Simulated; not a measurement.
# AsH₂+ (triplet): one geometry, many settings at angle H2–As1–H3 = 107.6°

What do other methods and options give for AsH₂+ (triplet) at this geometry, and how long do they take?

Program: an electronic-structure code, Gaussian basis. Level of theory: the settings change from run to run. These are calculated values, not measurements.

6 further runs of the same task are left out: 5 that didn't finish, 1 set aside as unsound or not needed.

## 1. The system

The geometry derives from a PBE0/def2-TZVP stationary point (not a proven minimum). One angle is set to the value named; bond lengths are kept. No spin-orbit coupling is included. The filled d shell of As may be among the frozen orbitals whatever the setting's name suggests; the logs give the count.

3 atoms, charge 1, spin multiplicity 3.

Atoms are counted from 1 here; the program's logs count them from 0.

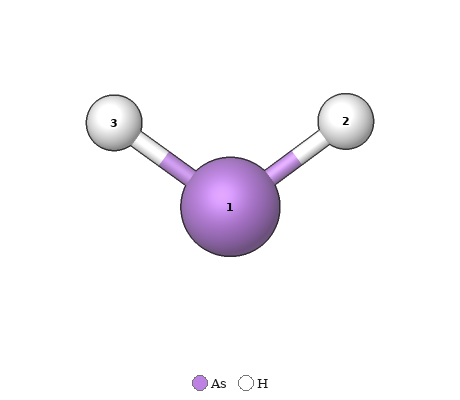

The structure; arsenic purple, hydrogen white; atoms are numbered from 1 in the order of the file.

Coordinates:

```
As    0.0000   -0.0234    0.0000
H     0.0000    0.8692   -1.2196
H     0.0000    0.8692    1.2196
```

## 2. BCCD(T) on UHF/pcseg-2

File in.yaml:

```yaml
crystal:
  periodic: [false, false, false]
  atoms:
    - {symbol: As, position_ang: [0.000000, -0.023388, 0.000000]}
    - {symbol: H, position_ang: [0.000000, 0.869246, -1.219630]}
    - {symbol: H, position_ang: [0.000000, 0.869246, 1.219630]}
basis:
  gaussian: {orbitals: pcseg-2}
total_charge: 1
magnetization: {spin_polarized: true, initial_magnetization: 2}
correlation: {method: bccd_t, electrons: outside_noble_gas, diis_vectors: 1}
scf: {omitted_lower_state_checks: [cluster_reference]}
```

Launch:

```
$ dft run in.yaml --threads 1 --pin off --events-out ev --progress --plain --max-ram 2393MiB
```

What it wrote (excerpt; [...] marks lines left out):

```text
Functional definition: HF
  name "HF"
  cite "Fock, Z. Phys. 61, 126 (1930) doi:10.1007/BF01340294"
  parent pbe
[...]
448 factors; integrals over basis functions are off by at most 6.6e-4 eV
[...]
mean field -60817.82122594 eV, -2235.0137062533 hartree, gradient 2.4e-6 eV, S^2 2.006265; 0 other end points of the search recorded, 0 dependent functions left out
14 core orbitals not correlated: weight in the atoms' cores, before any rotation towards them, 1.000 or more for the frozen orbitals, at most 0.000 for the correlated occupied ones
reference -60817.82122594 eV, -2235.0137062533 hartree; 4, 2 occupied and 53, 55 virtual orbitals, 448 factors
second order -2.52711611 eV of doubles, -0.00000000 eV of singles
cycle   1  -2.94229239 eV  change   -4.2e-1 eV  update   4.9e-2
[...]
cycle  12  -3.10594569 eV  change   -1.6e-6 eV  update   5.8e-6
perturbative correction -0.08859720 eV, -0.0032558871 hartree
Total energy: -60821.01576882 eV, -2235.1311035391 hartree
Checks for a lower state left out: cluster_reference
```

It took 1.5 s on 1 thread of Arm Neoverse V2, shared host.

From the report: ⟨S²⟩ of the determinant 2.006 (pure triplet: 2.00); correlation -3.1945 eV; largest double amplitude 0.04.

## 3. CCSD(T) on ROHF/cc-pVTZ-DK

File in.yaml:

```yaml
crystal:
  periodic: [false, false, false]
  atoms:
    - {symbol: As, position_ang: [0.000000, -0.023388, 0.000000]}
    - {symbol: H, position_ang: [0.000000, 0.869246, -1.219630]}
    - {symbol: H, position_ang: [0.000000, 0.869246, 1.219630]}
basis:
  gaussian: {orbitals: cc-pVTZ-DK}
total_charge: 1
magnetization: {spin_polarized: false, initial_magnetization: 2}
correlation: {method: ccsd_t, electrons: outside_noble_gas}
scf: {lower_state_search: off}
```

Launched as before.

What it wrote (excerpt; [...] marks lines left out):

```text
Functional definition: HF
  name "HF"
  cite "Fock, Z. Phys. 61, 126 (1930) doi:10.1007/BF01340294"
  parent pbe
[...]
432 factors; integrals over basis functions are off by at most 9.0e-4 eV
[...]
mean field -61492.97715038 eV, -2259.8252288394 hartree, gradient 2.4e-6 eV, S^2 2.000000; 0 other end points of the search recorded, 0 dependent functions left out
14 core orbitals not correlated: weight in the atoms' cores, before any rotation towards them, 1.000 or more for the frozen orbitals, at most 0.000 for the correlated occupied ones
reference -61492.97715038 eV, -2259.8252288394 hartree; 4, 2 occupied and 53, 55 virtual orbitals, 432 factors
second order -2.59651049 eV of doubles, -0.04682673 eV of singles
cycle   1  -3.04897764 eV  change   -4.0e-1 eV  update   4.9e-2
[...]
cycle  10  -3.22111556 eV  change   -2.8e-6 eV  update   2.6e-6
perturbative correction -0.09007332 eV, -0.0033101334 hartree
Total energy: -61496.28833926 eV, -2259.9469127863 hartree
Relativity: scalar
Checks for a lower state left out: stability, starts, cluster_reference, orbital_swaps, neighbouring_geometries, increment
```

Run time: 1.1 s. Hardware: 1 thread of Arm Neoverse V2, shared host.

From the report: correlation -3.3112 eV; T1 0.020; largest double amplitude 0.04.

## 4. CISD/x2c-TZVPPall

File in.yaml:

```yaml
crystal:
  periodic: [false, false, false]
  atoms:
    - {symbol: As, position_ang: [0.000000, -0.023388, 0.000000]}
    - {symbol: H, position_ang: [0.000000, 0.869246, -1.219630]}
    - {symbol: H, position_ang: [0.000000, 0.869246, 1.219630]}
basis:
  gaussian: {orbitals: x2c-TZVPPall}
total_charge: 1
magnetization: {spin_polarized: false, initial_magnetization: 2}
correlation: {active_space: {ras: {orbitals: [2, 2, 58], electrons: 6, max_holes: 2, max_particles: 2}, fixed_orbitals: true}}
```

The command is unchanged.

What it wrote:

```text
Functional definition: HF
  name "HF"
  cite "Fock, Z. Phys. 61, 126 (1930) doi:10.1007/BF01340294"
  parent pbe
  exchange = exact_x
  correlation = 0
469 factors; integrals over basis functions are off by at most 9.0e-4 eV
mean field evaluation 1: about -61492.2891 eV, gradient 9.5e0 eV
mean field evaluation 2: about -61492.2910 eV, gradient 9.5e0 eV
mean field evaluation 4: about -61492.7625 eV, gradient 1.3e0 eV
mean field evaluation 8: about -61492.7803 eV, gradient 1.8e-4 eV
mean field -61492.78028645 eV, -2259.8179942234 hartree, gradient 2.7e-6 eV, S^2 2.000000; 0 other end points of the search recorded, 0 dependent functions left out
reference -61492.78028645 eV, -2259.8179942234 hartree; 18, 16 occupied and 58, 60 virtual orbitals, 469 factors
state -61495.92352361 eV, -2259.9335060585 hartree
Total energy: -61495.92352361 eV, -2259.9335060585 hartree
Relativity: scalar
```

Run time: 1.7 s. Hardware: 1 thread of Arm Neoverse V2, shared host.

From the report: 33,704 determinants.

## 5. CISD/def2-mTZVP

File in.yaml:

```yaml
crystal:
  periodic: [false, false, false]
  atoms:
    - {symbol: As, position_ang: [0.000000, -0.023388, 0.000000]}
    - {symbol: H, position_ang: [0.000000, 0.869246, -1.219630]}
    - {symbol: H, position_ang: [0.000000, 0.869246, 1.219630]}
basis:
  gaussian: {orbitals: def2-mTZVP}
total_charge: 1
magnetization: {spin_polarized: false, initial_magnetization: 2}
correlation: {active_space: {ras: {orbitals: [16, 2, 24], electrons: 34, max_holes: 2, max_particles: 2}, fixed_orbitals: true}}
scf: {lower_state_search: off}
```

Same command.

What it wrote:

```text
Functional definition: HF
  name "HF"
  cite "Fock, Z. Phys. 61, 126 (1930) doi:10.1007/BF01340294"
  parent pbe
  exchange = exact_x
  correlation = 0
these checks for a lower state are left out or cut short: stability, starts, cluster_reference, orbital_swaps, neighbouring_geometries, increment
447 factors; integrals over basis functions are off by at most 4.2e-4 eV
mean field evaluation 1: about -60816.6059 eV, gradient 8.7e0 eV
mean field evaluation 2: about -60816.6057 eV, gradient 8.7e0 eV
mean field evaluation 4: about -60817.0593 eV, gradient 1.2e0 eV
mean field evaluation 8: about -60817.0720 eV, gradient 1.9e-3 eV
mean field -60817.07199646 eV, -2234.9861725780 hartree, gradient 1.1e-6 eV, S^2 2.000000; 0 other end points of the search recorded, 0 dependent functions left out
reference -60817.07199646 eV, -2234.9861725780 hartree; 18, 16 occupied and 24, 26 virtual orbitals, 447 factors
state -60824.26351094 eV, -2235.2504558606 hartree
Total energy: -60824.26351094 eV, -2235.2504558606 hartree
Checks for a lower state left out: stability, starts, cluster_reference, orbital_swaps, neighbouring_geometries, increment
```

Wall time 52 s (1 thread of Arm Neoverse V2, shared host); peak memory 0.41 GiB.

From the report: 313,414 determinants.

## 6. All runs side by side

```tsv
level	correlated	functions	energy (eV)	time
BCCD(T) on UHF/pcseg-2	outside noble gas	71	-60821.0158	1.5 s
CCSD(T) on ROHF/cc-pVTZ-DK	outside noble gas	71	-61496.2883	1.1 s
CISD/x2c-TZVPPall	outside noble gas	76	-61495.9235	1.7 s
CISD/def2-mTZVP	all	42	-60824.2635	52 s
```

## 7. What came out

| quantity | value |
| --- | --- |
| runs | 4 |
| quickest | CCSD(T) on ROHF/cc-pVTZ-DK, 1.1 s |
| slowest | CISD/def2-mTZVP, 52 s |

What this shows: Total energies in different bases, with other cores or another treatment of relativity can't be set against each other. CISD/def2-mTZVP took 48 times as long as CCSD(T) on ROHF/cc-pVTZ-DK; the jobs differ in more than the method.
